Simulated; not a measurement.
# CH₅Cl₂GaS: a short trajectory

What does CH₅Cl₂GaS do in its first 25 fs with a Langevin thermostat, with the temperature set to 1500 K?

Program: an electronic-structure code, Gaussian basis. Level of theory: r2SCAN/6-31G* with rVV10 dispersion. These are calculated values, not measurements.

### Step 1. The relaxed structure

An earlier PBE0-D4 in a triple-zeta def2 set relaxation fixed the geometry.

SMILES `[CH3][Ga-]([SH2+])([Cl])[Cl]`, 10 atoms, charge 0, spin multiplicity 1.

Atoms are counted from 1 here; the program's logs count them from 0.

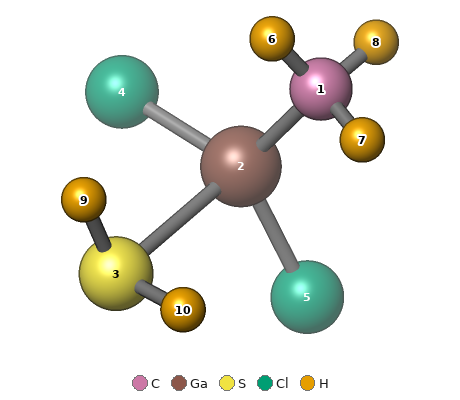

The structure; carbon pink, gallium brown, sulfur yellow, chlorine teal, hydrogen amber; atoms are numbered from 1 in the order of the file.

### Step 2. The run

Contents of in.yaml:

```yaml
crystal:
  periodic: [false, false, false]
  atoms:
    - {symbol: C, position_ang: [-1.334213, 0.140073, 0.673390]}
    - {symbol: Ga, position_ang: [-0.184653, 0.312069, -0.898944]}
    - {symbol: S, position_ang: [2.142912, -0.514026, -0.138524]}
    - {symbol: Cl, position_ang: [-0.343630, -1.119893, -2.521396]}
    - {symbol: Cl, position_ang: [0.529394, 2.266954, -1.512797]}
    - {symbol: H, position_ang: [-1.399144, -0.901277, 0.991914]}
    - {symbol: H, position_ang: [-0.959211, 0.751605, 1.495263]}
    - {symbol: H, position_ang: [-2.338836, 0.484700, 0.420660]}
    - {symbol: H, position_ang: [1.751459, -1.643266, 0.477741]}
    - {symbol: H, position_ang: [2.219121, 0.171763, 1.015593]}
basis:
  gaussian: {orbitals: "6-31G*"}
hamiltonian: {xc: {name: r2SCAN}, dispersion: rvv10}
md: {timestep: 0.5 fs, n_steps: 50, ensemble: nvt_langevin, temperature: 1500, initial_velocities: maxwell_boltzmann, friction: 0.01, seed: 656}
```

Launch:

```
$ dft run in.yaml --threads 4 --pin off --events-out ev --progress --plain --max-ram 11315MiB
```

Log, cut to the lines that bear on the results:

```text
Functional definition: r2SCAN+rVV10
  name "r2SCAN+rVV10"
  cite "Furness, Kaplan, Ning, Perdew & Sun, J. Phys. Chem. Lett. 11, 8208 (2020) doi:10.1021/acs.jpclett.0c02405"
  cite "Furness, Kaplan, Ning, Perdew & Sun, J. Phys. Chem. Lett. 11, 9248 (2020) doi:10.1021/acs.jpclett.0c03077"
  cite "Vydrov & Van Voorhis, J. Chem. Phys. 133, 244103 (2010) doi:10.1063/1.3521275"
  cite "Sabatini, Gorni & de Gironcoli, Phys. Rev. B 87, 041108(R) (2013) doi:10.1103/PhysRevB.87.041108"
  cite "Ning et al., Phys. Rev. B 106, 075422 (2022) doi:10.1103/PhysRevB.106.075422"
  parent "r2scan"
[...]
1451 factors; their error is unknown
[...]
mean field -89364.67108086 eV, -3284.0910886718 hartree, gradient 3.5e-5 eV, S^2 0.000000; 0 other end points of the search recorded, 0 dependent functions left out
[...]
reference -89364.67109445 eV, -3284.0910891714 hartree; 46, 46 occupied and 71, 71 virtual orbitals, 1451 factors
md step     0: t =     0.00 fs  T =  1350.0 K  F+E_penalty+E_count = -89364.67108086 eV  E_kin = 1.745010 eV  (27 SCF iters)
[...]
md step    12: t =     6.00 fs  T =   799.1 K  F+E_penalty+E_count = -89364.27720099 eV  E_kin = 1.032902 eV  (32 SCF iters)
[...]
md step    24: t =    12.00 fs  T =   913.3 K  F+E_penalty+E_count = -89364.20702725 eV  E_kin = 1.180497 eV  (29 SCF iters)
[...]
md step    36: t =    18.00 fs  T =   979.1 K  F+E_penalty+E_count = -89364.19640463 eV  E_kin = 1.265555 eV  (31 SCF iters)
[...]
md step    48: t =    24.00 fs  T =  1146.7 K  F+E_penalty+E_count = -89364.23344243 eV  E_kin = 1.482211 eV  (31 SCF iters)
[...]
md step    49: t =    24.50 fs  T =  1063.5 K  F+E_penalty+E_count = -89364.18166354 eV  E_kin = 1.374716 eV  (31 SCF iters)
[...]
md step    50: t =    25.00 fs  T =   967.5 K  F+E_penalty+E_count = -89364.13886557 eV  E_kin = 1.250541 eV  (29 SCF iters)
Total energy: -89364.13887913 eV, -3284.0715306191 hartree
Atom 0 at    -1.170243    -0.079336     0.759260 Å, force    -2.524797     2.837716    -1.617687 eV/Å
Atom 1 at    -0.201201     0.388309    -0.885819 Å, force     0.457997    -0.460071     0.523814 eV/Å
Atom 2 at     2.061012    -0.484140     0.145421 Å, force     0.467009     0.739622     0.303264 eV/Å
Atom 3 at    -0.349892    -1.050901    -2.470701 Å, force    -0.189032    -0.396772    -0.340940 eV/Å
Atom 4 at     0.608537     2.185290    -1.752626 Å, force    -0.023502     0.346546     0.198117 eV/Å
Atom 5 at    -1.066873    -1.124958     0.885349 Å, force    -0.061740    -1.260606     0.253547 eV/Å
Atom 6 at    -0.905216     0.517884     1.659183 Å, force    -0.347443    -0.352562    -0.543670 eV/Å
Atom 7 at    -2.287023     0.190332     0.344808 Å, force     2.304661    -0.803628     1.615653 eV/Å
Atom 8 at     1.581827    -1.323828     1.096706 Å, force     0.008755     0.320731    -0.011934 eV/Å
Atom 9 at     2.161019     0.642909     0.955678 Å, force    -0.091908    -0.970976    -0.380163 eV/Å
Dipole moment:     0.179523    -0.180031     1.149575 e Å
```

Run time: 5.6 min. Hardware: 4 threads of Arm Neoverse V1, shared host.

### Step 3. Frames and traces

One row in 4; energies are counted from the first frame:

```tsv
time (fs)	T (K)	potential (meV)	C1–H6 (Å)
0.0	1350	0.0	1.091
2.0	985	455.2	0.987
4.0	933	400.1	1.073
6.0	799	393.9	1.198
8.0	615	681.2	1.228
10.0	849	462.9	1.146
12.0	913	464.1	1.033
14.0	860	647.3	1.026
16.0	981	557.4	1.120
18.0	979	474.7	1.188
20.0	917	424.4	1.155
22.0	1237	219.6	1.067
24.0	1147	437.6	1.036
```

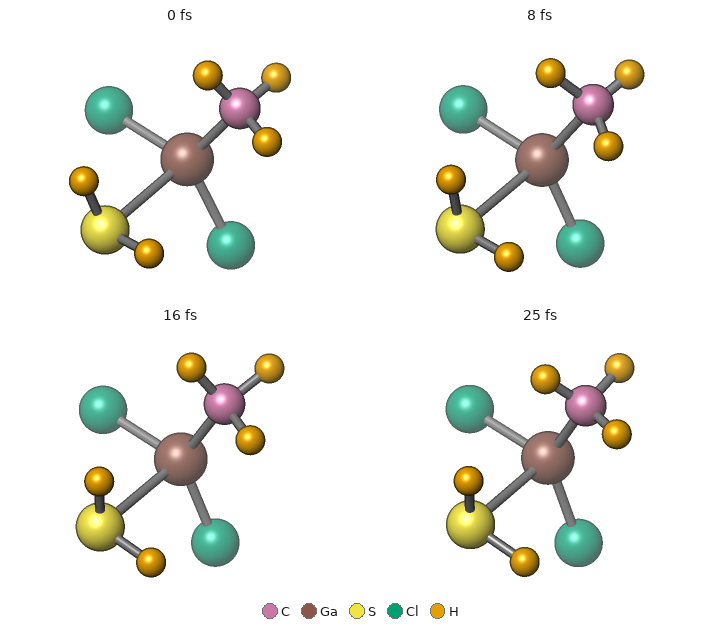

Four frames; sticks are those of the first frame.

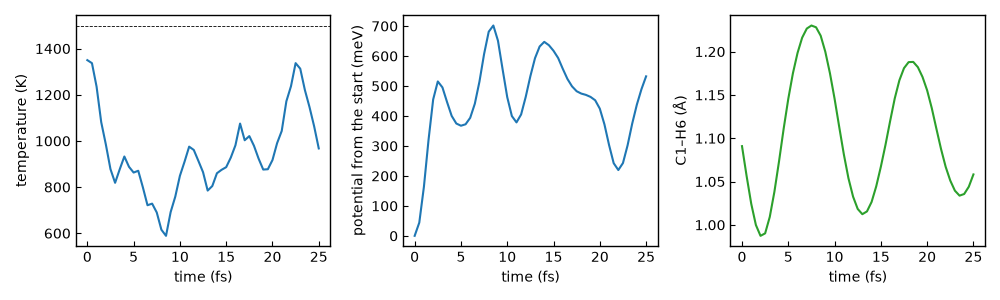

Temperature (the set value dashed), potential energy and the bond that swings most.

Positions (Å) and forces (eV/Å) at 25.0 fs:

```xyz
10

C    -1.170   -0.079    0.759   -2.525    2.838   -1.618
Ga   -0.201    0.388   -0.886    0.458   -0.460    0.524
S     2.061   -0.484    0.145    0.467    0.740    0.303
Cl   -0.350   -1.051   -2.471   -0.189   -0.397   -0.341
Cl    0.609    2.185   -1.753   -0.024    0.347    0.198
H    -1.067   -1.125    0.885   -0.062   -1.261    0.254
H    -0.905    0.518    1.659   -0.347   -0.353   -0.544
H    -2.287    0.190    0.345    2.305   -0.804    1.616
H     1.582   -1.324    1.097    0.009    0.321   -0.012
H     2.161    0.643    0.956   -0.092   -0.971   -0.380
```

### Step 4. Outcome

| quantity | value |
| --- | --- |
| length | 50 steps of 0.5 fs |
| temperature, first and last frame | 1350, 967 K |
| temperature, second half | mean 1006 K, from 785 to 1337 K |
| swing of the potential | 702 meV |
| range of C1–H6 | 0.987 to 1.230 Å |

In words: The temperature starts at 1350 K and ranges from 589 to 1350 K; in so small a system it swings widely. C1–H6 swings most, by 0.24 Å; no bond breaks. A run of 25 fs gives no averages.
